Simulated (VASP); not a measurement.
# Where the states of CdS lie

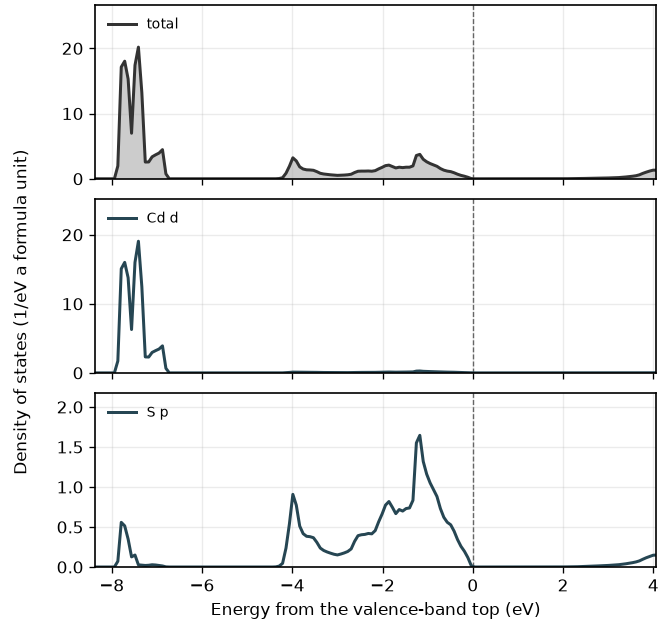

Greenockite (CdS) (space group P6₃mc, No. 186), with a = 4.145 Å and c = 6.759 Å. Calculated in VASP with the SCAN functional (8 × 8 × 4 k-points). The cell was relaxed with SCAN. Zero is the top of the valence band.

On the mesh of the run the filled and the empty states are 1.57 eV apart. The filled states reach without a break from zero down to about −4.2 eV and hold 6 electrons a formula unit; taken together they are mainly S p (about 40 %). The next group, from −7.9 to −6.8 eV, holds 10 electrons: almost all Cd d. SCAN puts such filled d levels too high, by one to three eV. The run's other 2 electrons a formula unit lie deeper. Gaps from SCAN tend to fall short of measured ones. Just above the gap the states are so sparse that the curve seems empty up to about 3.0 eV. The curves by orbital and the shares of the total count only what lies inside spheres round the atoms; the rest lies between them.

Run time: 72 s on 4 MPI ranks of Intel Xeon Platinum 8559C (Emerald Rapids), shared host (VASP, SCF and DOS, SCAN, CdS, 4 atoms, k-mesh 8×8×4, cutoff 400 eV).
